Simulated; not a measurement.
# AlN: p-type power factor against doping

AlN, hexagonal, space group P6₃/mmc (No. 194), a = 3.276 Å and c = 4.102 Å, at 600 K. Bands from the unnamed code (LDA, 24 × 24 × 14 k-points) were interpolated to a fine mesh. The Boltzmann equation is solved for rigid bands with a constant relaxation time τ.

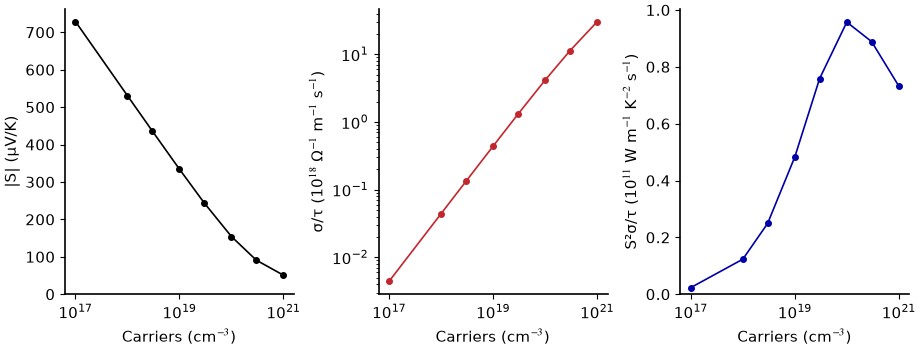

More holes conduct better but lower |S|; S²σ weighs the two. Of the dopings shown, 10²⁰ cm⁻³ gives the largest S²σ/τ, 9.57 × 10¹⁰ W m⁻¹ K⁻² s⁻¹, with |S| = 154 µV/K. To turn this into a power factor one needs τ, which these bands don't give: with τ = 10 fs it would be 9.6 µW cm⁻¹ K⁻². Whether the crystal can be doped that far is another question. AlN normally takes another structure (P6₃mc).

Values given without a source come from calculations.

Wall times in the study that this comes from, which may hold more runs than are used here (unnamed code, LDA, AlN, 4 atoms, cutoff 420 eV), all on 2 threads of Arm Neoverse V2, shared host:

| run | k-mesh | dense mesh | runs | wall time |
| --- | --- | --- | --- | --- |
| SCF | 6×6×4 | – | 1 | 0.42 s |
| cell relaxation | 9×9×6 | – | 3 | 1.4 to 4.7 s each |
| SCF, dense-mesh levels and bands, from a saved state | 9×9×6 | 24×24×14 | 1 | 4.9 s |
| SCF and states at listed k-points, from a saved state | 9×9×6 | – | 1 | 2.2 s |
